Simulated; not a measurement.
# BeGe+ (doublet): PBE, BLYP, r2SCAN, B97M-V, PBE0, B3LYP, wB97M-V over vertical spin and charge gaps, def2-QZVPP

How well do these functionals follow the top wave-function level for BeGe+ (doublet) over vertical spin and charge gaps?

Method: def2-QZVPP, all electrons in the functionals; program: unnamed code, Gaussian basis.

Plan: PBE, BLYP, r2SCAN, B97M-V, PBE0, B3LYP, wB97M-V, at charge 1, doublet; charge 0, singlet; charge 0, triplet; charge 1, quartet.

8 further runs of the same task are left out: 8 set aside as unsound or not needed.

## (1) What is computed

The geometry is a PBE0/def2-TZVP stationary point (not a proven minimum). No spin-orbit coupling is included. The filled d shell of Ge may be among the frozen orbitals whatever the setting's name suggests; the logs give the count.

2 atoms, charge 1, spin multiplicity 2.

Atoms are counted from 1 here; the program's logs count them from 0.

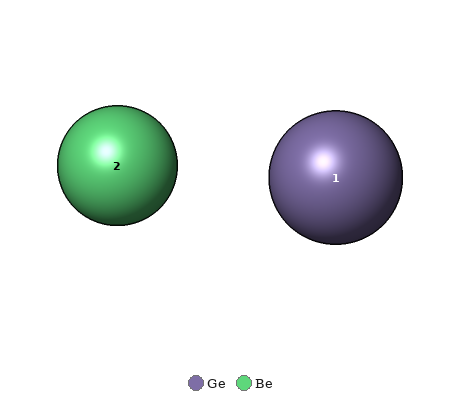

The structure; germanium purple, beryllium green; atoms are numbered from 1 in the order of the file.

No dispersion term is added; B97M-V, wB97M-V hold VV10 nonlocal correlation. B3LYP takes the VWN-RPA correlation.

The geometry shown and the zero of energy belong to the point charge 1, doublet. The yardstick, RCCSD(T), and other wave-function levels (R restricted, U unrestricted, valence and pair active spaces) come from earlier runs.

## (2) PBE, charge 1, doublet

File in.yaml:

```yaml
crystal:
  periodic: [false, false, false]
  atoms:
    - {symbol: Ge, position_ang: [0.000000, 0.000000, 0.000000]}
    - {symbol: Be, position_ang: [0.000000, 0.000000, 2.347000]}
basis:
  gaussian: {orbitals: "def2-QZVPP.json"}
total_charge: 1
magnetization: {spin_polarized: true, initial_magnetization: 1}
hamiltonian: {xc: {name: PBE}}
output: {orbitals: {seedname: orbitals}}
```

Command:

```sh
dft run in.yaml --threads 1 --pin off --events-out ev --progress --plain --max-ram 2393MiB
```

Standard output, shortened:

```text
Functional definition: PBE
  name "PBE"
  cite "Perdew, Burke & Ernzerhof, Phys. Rev. Lett. 77, 3865 (1996) doi:10.1103/PhysRevLett.77.3865"
  parent pbe
[...]
665 factors; their error is unknown
[...]
mean field -56900.83084234 eV, -2091.0669646876 hartree, gradient 1.5e-5 eV, S^2 0.755405; 12 other end points of the search recorded, 0 dependent functions left out
reference -56900.83088214 eV, -2091.0669661502 hartree; 18, 17 occupied and 107, 108 virtual orbitals, 665 factors
Total energy: -56900.83088214 eV, -2091.0669661502 hartree
```

Run time: 9.5 s. Hardware: 1 thread of Arm Neoverse V2, shared host.

From the report: ⟨S²⟩ of the determinant 0.755 (pure doublet: 0.75).

## (3) PBE, charge 0, singlet

in.yaml: that of step 2 with these lines changed.

```diff
@@ -7,4 +7,3 @@
   gaussian: {orbitals: "def2-QZVPP.json"}
-total_charge: 1
-magnetization: {spin_polarized: true, initial_magnetization: 1}
+magnetization: {spin_polarized: true, initial_magnetization: 0}
 hamiltonian: {xc: {name: PBE}}
```

The command is unchanged.

Standard output, shortened:

```text
Functional definition: PBE
  name "PBE"
  cite "Perdew, Burke & Ernzerhof, Phys. Rev. Lett. 77, 3865 (1996) doi:10.1103/PhysRevLett.77.3865"
  parent pbe
[...]
665 factors; their error is unknown
[...]
mean field -56908.03014817 eV, -2091.3315342969 hartree, gradient 4.9e-6 eV, S^2 1.006782; 14 other end points of the search recorded, 0 dependent functions left out
reference -56908.03018014 eV, -2091.3315354718 hartree; 18, 18 occupied and 107, 107 virtual orbitals, 665 factors
Total energy: -56908.03018014 eV, -2091.3315354718 hartree
```

Run time: 26 s. Hardware: 1 thread of Arm Neoverse V2, shared host.

From the report: ⟨S²⟩ of the determinant 1.007 (pure singlet: 0.00). The determinant is far from a pure spin state, so its energy mixes those of several spin states (harmless only where they are near-degenerate, as at dissociation).

From charge 1, doublet: -694.6 kJ/mol.

## (4) PBE, charge 0, triplet

in.yaml: that of step 3 with these lines changed.

```diff
@@ -7,3 +7,3 @@
   gaussian: {orbitals: "def2-QZVPP.json"}
-magnetization: {spin_polarized: true, initial_magnetization: 0}
+magnetization: {spin_polarized: true, initial_magnetization: 2}
 hamiltonian: {xc: {name: PBE}}
```

Same command.

Standard output, shortened:

```text
Functional definition: PBE
  name "PBE"
  cite "Perdew, Burke & Ernzerhof, Phys. Rev. Lett. 77, 3865 (1996) doi:10.1103/PhysRevLett.77.3865"
  parent pbe
[...]
665 factors; their error is unknown
[...]
mean field -56908.24322712 eV, -2091.3393648040 hartree, gradient 1.7e-5 eV, S^2 2.065990; 6 other end points of the search recorded, 0 dependent functions left out
reference -56908.24326070 eV, -2091.3393660381 hartree; 19, 17 occupied and 106, 108 virtual orbitals, 665 factors
Total energy: -56908.24326070 eV, -2091.3393660381 hartree
```

It took 6.5 s on 1 thread of Arm Neoverse V2, shared host.

From the report: ⟨S²⟩ of the determinant 2.066 (pure triplet: 2.00).

From charge 1, doublet: -715.2 kJ/mol.

## (5) PBE, charge 1, quartet

in.yaml: that of step 4 with these lines changed.

```diff
@@ -7,3 +7,4 @@
   gaussian: {orbitals: "def2-QZVPP.json"}
-magnetization: {spin_polarized: true, initial_magnetization: 2}
+total_charge: 1
+magnetization: {spin_polarized: true, initial_magnetization: 3}
 hamiltonian: {xc: {name: PBE}}
```

The command is unchanged.

Standard output, shortened:

```text
Functional definition: PBE
  name "PBE"
  cite "Perdew, Burke & Ernzerhof, Phys. Rev. Lett. 77, 3865 (1996) doi:10.1103/PhysRevLett.77.3865"
  parent pbe
[...]
665 factors; their error is unknown
[...]
mean field -56899.59715212 eV, -2091.0216274083 hartree, gradient 9.5e-6 eV, S^2 3.751309; 4 other end points of the search recorded, 0 dependent functions left out
reference -56899.59719934 eV, -2091.0216291436 hartree; 19, 16 occupied and 106, 109 virtual orbitals, 665 factors
Total energy: -56899.59719934 eV, -2091.0216291436 hartree
```

Run time: 7 s. Hardware: 1 thread of Arm Neoverse V2, shared host.

From the report: ⟨S²⟩ of the determinant 3.751 (pure quartet: 3.75).

From charge 1, doublet: +119.0 kJ/mol.

## (6) BLYP, charge 1, doublet

in.yaml: that of step 5 with these lines changed.

```diff
@@ -8,4 +8,3 @@
 total_charge: 1
-magnetization: {spin_polarized: true, initial_magnetization: 3}
-hamiltonian: {xc: {name: PBE}}
-output: {orbitals: {seedname: orbitals}}
+magnetization: {spin_polarized: true, initial_magnetization: 1}
+hamiltonian: {xc: {name: BLYP}}
```

The command is unchanged.

Standard output, shortened:

```text
Functional definition: BLYP
  name "BLYP"
  cite "Becke, Phys. Rev. A 38, 3098 (1988) doi:10.1103/PhysRevA.38.3098"
  cite "Lee, Yang & Parr, Phys. Rev. B 37, 785 (1988) doi:10.1103/PhysRevB.37.785"
[...]
665 factors; their error is unknown
[...]
mean field -56912.08189745 eV, -2091.4804333366 hartree, gradient 1.9e-5 eV, S^2 0.752626; 14 other end points of the search recorded, 0 dependent functions left out
reference -56912.08215948 eV, -2091.4804429660 hartree; 18, 17 occupied and 107, 108 virtual orbitals, 665 factors
Total energy: -56912.08215948 eV, -2091.4804429660 hartree
```

Run time: 16 s. Hardware: 1 thread of Arm Neoverse V2, shared host.

From the report: ⟨S²⟩ of the determinant 0.753 (pure doublet: 0.75).

## (7) BLYP, charge 0, singlet

in.yaml: that of step 6 with these lines changed.

```diff
@@ -7,4 +7,3 @@
   gaussian: {orbitals: "def2-QZVPP.json"}
-total_charge: 1
-magnetization: {spin_polarized: true, initial_magnetization: 1}
+magnetization: {spin_polarized: true, initial_magnetization: 0}
 hamiltonian: {xc: {name: BLYP}}
```

Launched as before.

Standard output, shortened:

```text
Functional definition: BLYP
  name "BLYP"
  cite "Becke, Phys. Rev. A 38, 3098 (1988) doi:10.1103/PhysRevA.38.3098"
  cite "Lee, Yang & Parr, Phys. Rev. B 37, 785 (1988) doi:10.1103/PhysRevB.37.785"
[...]
665 factors; their error is unknown
[...]
mean field -56919.11247823 eV, -2091.7388024149 hartree, gradient 2.7e-6 eV, S^2 1.004532; 16 other end points of the search recorded, 0 dependent functions left out
reference -56919.11271248 eV, -2091.7388110234 hartree; 18, 18 occupied and 107, 107 virtual orbitals, 665 factors
Total energy: -56919.11271248 eV, -2091.7388110234 hartree
```

Wall time 27 s (1 thread of Arm Neoverse V2, shared host).

From the report: ⟨S²⟩ of the determinant 1.005 (pure singlet: 0.00). The determinant is far from a pure spin state, so its energy mixes those of several spin states (harmless only where they are near-degenerate, as at dissociation).

From charge 1, doublet: -678.3 kJ/mol.

## (8) BLYP, charge 0, triplet

in.yaml: that of step 7 with these lines changed.

```diff
@@ -7,3 +7,3 @@
   gaussian: {orbitals: "def2-QZVPP.json"}
-magnetization: {spin_polarized: true, initial_magnetization: 0}
+magnetization: {spin_polarized: true, initial_magnetization: 2}
 hamiltonian: {xc: {name: BLYP}}
```

Launched as before.

Standard output, shortened:

```text
Functional definition: BLYP
  name "BLYP"
  cite "Becke, Phys. Rev. A 38, 3098 (1988) doi:10.1103/PhysRevA.38.3098"
  cite "Lee, Yang & Parr, Phys. Rev. B 37, 785 (1988) doi:10.1103/PhysRevB.37.785"
[...]
665 factors; their error is unknown
[...]
mean field -56919.24875393 eV, -2091.7438104544 hartree, gradient 7.6e-6 eV, S^2 2.018837; 6 other end points of the search recorded, 0 dependent functions left out
reference -56919.24899068 eV, -2091.7438191548 hartree; 19, 17 occupied and 106, 108 virtual orbitals, 665 factors
Total energy: -56919.24899068 eV, -2091.7438191548 hartree
```

Wall time 6 s (1 thread of Arm Neoverse V2, shared host).

From the report: ⟨S²⟩ of the determinant 2.019 (pure triplet: 2.00).

From charge 1, doublet: -691.5 kJ/mol.

## (9) BLYP, charge 1, quartet

in.yaml: that of step 8 with these lines changed.

```diff
@@ -7,3 +7,4 @@
   gaussian: {orbitals: "def2-QZVPP.json"}
-magnetization: {spin_polarized: true, initial_magnetization: 2}
+total_charge: 1
+magnetization: {spin_polarized: true, initial_magnetization: 3}
 hamiltonian: {xc: {name: BLYP}}
```

Same command.

Standard output, shortened:

```text
Functional definition: BLYP
  name "BLYP"
  cite "Becke, Phys. Rev. A 38, 3098 (1988) doi:10.1103/PhysRevA.38.3098"
  cite "Lee, Yang & Parr, Phys. Rev. B 37, 785 (1988) doi:10.1103/PhysRevB.37.785"
[...]
665 factors; their error is unknown
[...]
mean field -56910.62066612 eV, -2091.4267340756 hartree, gradient 2.2e-6 eV, S^2 3.750925; 9 other end points of the search recorded, 0 dependent functions left out
reference -56910.62093171 eV, -2091.4267438358 hartree; 19, 16 occupied and 106, 109 virtual orbitals, 665 factors
Total energy: -56910.62093171 eV, -2091.4267438358 hartree
```

Wall time 14 s (1 thread of Arm Neoverse V2, shared host).

From the report: ⟨S²⟩ of the determinant 3.751 (pure quartet: 3.75).

From charge 1, doublet: +141.0 kJ/mol.

## (10) r2SCAN, charge 1, doublet

in.yaml: that of step 9 with these lines changed.

```diff
@@ -8,3 +8,3 @@
 total_charge: 1
-magnetization: {spin_polarized: true, initial_magnetization: 3}
-hamiltonian: {xc: {name: BLYP}}
+magnetization: {spin_polarized: true, initial_magnetization: 1}
+hamiltonian: {xc: {name: r2SCAN}}
```

Same command.

Standard output, shortened:

```text
Functional definition: r2SCAN
  name "r2SCAN"
  cite "Furness, Kaplan, Ning, Perdew & Sun, J. Phys. Chem. Lett. 11, 8208 (2020) doi:10.1021/acs.jpclett.0c02405"
  cite "Furness, Kaplan, Ning, Perdew & Sun, J. Phys. Chem. Lett. 11, 9248 (2020) doi:10.1021/acs.jpclett.0c03077"
  parent r2scan
[...]
665 factors; their error is unknown
[...]
mean field -56909.38652534 eV, -2091.3813802386 hartree, gradient 6.6e-6 eV, S^2 0.760979; 11 other end points of the search recorded, 0 dependent functions left out
reference -56909.38654207 eV, -2091.3813808534 hartree; 18, 17 occupied and 107, 108 virtual orbitals, 665 factors
Total energy: -56909.38654207 eV, -2091.3813808534 hartree
```

Wall time 35 s (1 thread of Arm Neoverse V2, shared host).

From the report: ⟨S²⟩ of the determinant 0.761 (pure doublet: 0.75).

## (11) r2SCAN, charge 0, singlet

in.yaml: that of step 10 with these lines changed.

```diff
@@ -7,4 +7,3 @@
   gaussian: {orbitals: "def2-QZVPP.json"}
-total_charge: 1
-magnetization: {spin_polarized: true, initial_magnetization: 1}
+magnetization: {spin_polarized: true, initial_magnetization: 0}
 hamiltonian: {xc: {name: r2SCAN}}
```

The command is unchanged.

Standard output, shortened:

```text
Functional definition: r2SCAN
  name "r2SCAN"
  cite "Furness, Kaplan, Ning, Perdew & Sun, J. Phys. Chem. Lett. 11, 8208 (2020) doi:10.1021/acs.jpclett.0c02405"
  cite "Furness, Kaplan, Ning, Perdew & Sun, J. Phys. Chem. Lett. 11, 9248 (2020) doi:10.1021/acs.jpclett.0c03077"
  parent r2scan
[...]
665 factors; their error is unknown
[...]
mean field -56916.74792840 eV, -2091.6519068113 hartree, gradient 4.4e-6 eV, S^2 1.207106; 19 other end points of the search recorded, 0 dependent functions left out
reference -56916.74794616 eV, -2091.6519074639 hartree; 18, 18 occupied and 107, 107 virtual orbitals, 665 factors
Total energy: -56916.74794616 eV, -2091.6519074639 hartree
```

Wall time 76 s (1 thread of Arm Neoverse V2, shared host); peak memory 0.27 GiB.

From the report: ⟨S²⟩ of the determinant 1.207 (pure singlet: 0.00). The determinant is far from a pure spin state, so its energy mixes those of several spin states (harmless only where they are near-degenerate, as at dissociation).

From charge 1, doublet: -710.3 kJ/mol.

## (12) r2SCAN, charge 0, triplet

in.yaml: that of step 11 with these lines changed.

```diff
@@ -7,3 +7,3 @@
   gaussian: {orbitals: "def2-QZVPP.json"}
-magnetization: {spin_polarized: true, initial_magnetization: 0}
+magnetization: {spin_polarized: true, initial_magnetization: 2}
 hamiltonian: {xc: {name: r2SCAN}}
```

The command is unchanged.

Standard output, shortened:

```text
Functional definition: r2SCAN
  name "r2SCAN"
  cite "Furness, Kaplan, Ning, Perdew & Sun, J. Phys. Chem. Lett. 11, 8208 (2020) doi:10.1021/acs.jpclett.0c02405"
  cite "Furness, Kaplan, Ning, Perdew & Sun, J. Phys. Chem. Lett. 11, 9248 (2020) doi:10.1021/acs.jpclett.0c03077"
  parent r2scan
[...]
665 factors; their error is unknown
[...]
mean field -56916.92640231 eV, -2091.6584656065 hartree, gradient 3.9e-5 eV, S^2 2.247705; 6 other end points of the search recorded, 0 dependent functions left out
reference -56916.92642092 eV, -2091.6584662906 hartree; 19, 17 occupied and 106, 108 virtual orbitals, 665 factors
Total energy: -56916.92642092 eV, -2091.6584662906 hartree
```

Wall time 26 s (1 thread of Arm Neoverse V2, shared host).

From the report: ⟨S²⟩ of the determinant 2.248 (pure triplet: 2.00).

From charge 1, doublet: -727.5 kJ/mol.

## (13) r2SCAN, charge 1, quartet

in.yaml: that of step 12 with these lines changed.

```diff
@@ -7,3 +7,4 @@
   gaussian: {orbitals: "def2-QZVPP.json"}
-magnetization: {spin_polarized: true, initial_magnetization: 2}
+total_charge: 1
+magnetization: {spin_polarized: true, initial_magnetization: 3}
 hamiltonian: {xc: {name: r2SCAN}}
```

Same command.

Standard output, shortened:

```text
Functional definition: r2SCAN
  name "r2SCAN"
  cite "Furness, Kaplan, Ning, Perdew & Sun, J. Phys. Chem. Lett. 11, 8208 (2020) doi:10.1021/acs.jpclett.0c02405"
  cite "Furness, Kaplan, Ning, Perdew & Sun, J. Phys. Chem. Lett. 11, 9248 (2020) doi:10.1021/acs.jpclett.0c03077"
  parent r2scan
[...]
665 factors; their error is unknown
[...]
mean field -56908.37920715 eV, -2091.3443619779 hartree, gradient 2.5e-6 eV, S^2 3.755698; 4 other end points of the search recorded, 0 dependent functions left out
reference -56908.37922536 eV, -2091.3443626471 hartree; 19, 16 occupied and 106, 109 virtual orbitals, 665 factors
Total energy: -56908.37922536 eV, -2091.3443626471 hartree
```

It took 19 s on 1 thread of Arm Neoverse V2, shared host.

From the report: ⟨S²⟩ of the determinant 3.756 (pure quartet: 3.75).

From charge 1, doublet: +97.2 kJ/mol.

## (14) B97M-V, charge 1, doublet

in.yaml: that of step 13 with these lines changed.

```diff
@@ -8,3 +8,3 @@
 total_charge: 1
-magnetization: {spin_polarized: true, initial_magnetization: 3}
-hamiltonian: {xc: {name: r2SCAN}}
+magnetization: {spin_polarized: true, initial_magnetization: 1}
+hamiltonian: {xc: {name: B97M-V}}
```

The command is unchanged.

Standard output, shortened:

```text
Functional definition: B97M-V
  name "B97M-V"
  cite "Mardirossian & Head-Gordon, J. Chem. Phys. 142, 074111 (2015) doi:10.1063/1.4907719"
  cite "Becke, J. Chem. Phys. 107, 8554 (1997) doi:10.1063/1.475007"
  cite "Vydrov & Van Voorhis, J. Chem. Phys. 133, 244103 (2010) doi:10.1063/1.3521275"
  # Of w^i u^j: cxij and so on, Table III.
[...]
  gx(w, u) = cx00 + cx01*u + cx02*u^2 + (cx10 + cx11*u)*w
[...]
  gos(w, u) = cos00 + cos01*u + cos03*u^3 + cos10*w + cos32*w^3*u^2
[...]
      + integral(e_c_pw_mod_opposite_spin*gos(b97_w_opposite, b97_u_opposite)) + vv10(b, c)
665 factors; their error is unknown
[...]
mean field -56899.97741626 eV, -2091.0356018575 hartree, gradient 2.4e-5 eV, S^2 0.773799; 8 other end points of the search recorded, 0 dependent functions left out
reference -56899.97747340 eV, -2091.0356039576 hartree; 18, 17 occupied and 107, 108 virtual orbitals, 665 factors
Total energy: -56899.97747340 eV, -2091.0356039576 hartree
```

Wall time 29 s (1 thread of Arm Neoverse V2, shared host); peak memory 0.29 GiB.

From the report: ⟨S²⟩ of the determinant 0.774 (pure doublet: 0.75).

## (15) B97M-V, charge 0, singlet

in.yaml: that of step 14 with these lines changed.

```diff
@@ -7,4 +7,3 @@
   gaussian: {orbitals: "def2-QZVPP.json"}
-total_charge: 1
-magnetization: {spin_polarized: true, initial_magnetization: 1}
+magnetization: {spin_polarized: true, initial_magnetization: 0}
 hamiltonian: {xc: {name: B97M-V}}
```

The command is unchanged.

Standard output, shortened:

```text
Functional definition: B97M-V
  name "B97M-V"
  cite "Mardirossian & Head-Gordon, J. Chem. Phys. 142, 074111 (2015) doi:10.1063/1.4907719"
  cite "Becke, J. Chem. Phys. 107, 8554 (1997) doi:10.1063/1.475007"
  cite "Vydrov & Van Voorhis, J. Chem. Phys. 133, 244103 (2010) doi:10.1063/1.3521275"
  # Of w^i u^j: cxij and so on, Table III.
[...]
  gx(w, u) = cx00 + cx01*u + cx02*u^2 + (cx10 + cx11*u)*w
[...]
  gos(w, u) = cos00 + cos01*u + cos03*u^3 + cos10*w + cos32*w^3*u^2
[...]
      + integral(e_c_pw_mod_opposite_spin*gos(b97_w_opposite, b97_u_opposite)) + vv10(b, c)
665 factors; their error is unknown
[...]
mean field -56906.99919657 eV, -2091.2936475245 hartree, gradient 2.6e-6 eV, S^2 1.007015; 17 other end points of the search recorded, 0 dependent functions left out
reference -56906.99924275 eV, -2091.2936492214 hartree; 18, 18 occupied and 107, 107 virtual orbitals, 665 factors
Total energy: -56906.99924275 eV, -2091.2936492214 hartree
```

Run time: 2.2 min. Hardware: 1 thread of Arm Neoverse V2, shared host; peak memory 0.32 GiB.

From the report: ⟨S²⟩ of the determinant 1.007 (pure singlet: 0.00). The determinant is far from a pure spin state, so its energy mixes those of several spin states (harmless only where they are near-degenerate, as at dissociation).

From charge 1, doublet: -677.5 kJ/mol.

## (16) B97M-V, charge 0, triplet

in.yaml: that of step 15 with these lines changed.

```diff
@@ -7,3 +7,3 @@
   gaussian: {orbitals: "def2-QZVPP.json"}
-magnetization: {spin_polarized: true, initial_magnetization: 0}
+magnetization: {spin_polarized: true, initial_magnetization: 2}
 hamiltonian: {xc: {name: B97M-V}}
```

Same command.

Standard output, shortened:

```text
Functional definition: B97M-V
  name "B97M-V"
  cite "Mardirossian & Head-Gordon, J. Chem. Phys. 142, 074111 (2015) doi:10.1063/1.4907719"
  cite "Becke, J. Chem. Phys. 107, 8554 (1997) doi:10.1063/1.475007"
  cite "Vydrov & Van Voorhis, J. Chem. Phys. 133, 244103 (2010) doi:10.1063/1.3521275"
  # Of w^i u^j: cxij and so on, Table III.
[...]
  gx(w, u) = cx00 + cx01*u + cx02*u^2 + (cx10 + cx11*u)*w
[...]
  gos(w, u) = cos00 + cos01*u + cos03*u^3 + cos10*w + cos32*w^3*u^2
[...]
      + integral(e_c_pw_mod_opposite_spin*gos(b97_w_opposite, b97_u_opposite)) + vv10(b, c)
665 factors; their error is unknown
[...]
mean field -56907.24109046 eV, -2091.3025369609 hartree, gradient 2.1e-5 eV, S^2 2.052348; 6 other end points of the search recorded, 0 dependent functions left out
reference -56907.24113846 eV, -2091.3025387249 hartree; 19, 17 occupied and 106, 108 virtual orbitals, 665 factors
Total energy: -56907.24113846 eV, -2091.3025387249 hartree
```

It took 25 s on 1 thread of Arm Neoverse V2, shared host; peak memory 0.27 GiB.

From the report: ⟨S²⟩ of the determinant 2.052 (pure triplet: 2.00).

From charge 1, doublet: -700.8 kJ/mol.

## (17) B97M-V, charge 1, quartet

in.yaml: that of step 16 with these lines changed.

```diff
@@ -7,3 +7,4 @@
   gaussian: {orbitals: "def2-QZVPP.json"}
-magnetization: {spin_polarized: true, initial_magnetization: 2}
+total_charge: 1
+magnetization: {spin_polarized: true, initial_magnetization: 3}
 hamiltonian: {xc: {name: B97M-V}}
```

Launched as before.

Standard output, shortened:

```text
Functional definition: B97M-V
  name "B97M-V"
  cite "Mardirossian & Head-Gordon, J. Chem. Phys. 142, 074111 (2015) doi:10.1063/1.4907719"
  cite "Becke, J. Chem. Phys. 107, 8554 (1997) doi:10.1063/1.475007"
  cite "Vydrov & Van Voorhis, J. Chem. Phys. 133, 244103 (2010) doi:10.1063/1.3521275"
  # Of w^i u^j: cxij and so on, Table III.
[...]
  gx(w, u) = cx00 + cx01*u + cx02*u^2 + (cx10 + cx11*u)*w
[...]
  gos(w, u) = cos00 + cos01*u + cos03*u^3 + cos10*w + cos32*w^3*u^2
[...]
      + integral(e_c_pw_mod_opposite_spin*gos(b97_w_opposite, b97_u_opposite)) + vv10(b, c)
665 factors; their error is unknown
[...]
mean field -56898.62555798 eV, -2090.9859219820 hartree, gradient 3.3e-6 eV, S^2 3.751686; 4 other end points of the search recorded, 0 dependent functions left out
reference -56898.62562422 eV, -2090.9859244165 hartree; 19, 16 occupied and 106, 109 virtual orbitals, 665 factors
Total energy: -56898.62562422 eV, -2090.9859244165 hartree
```

It took 33 s on 1 thread of Arm Neoverse V2, shared host; peak memory 0.29 GiB.

From the report: ⟨S²⟩ of the determinant 3.752 (pure quartet: 3.75).

From charge 1, doublet: +130.4 kJ/mol.

[end of part 1 of 2]
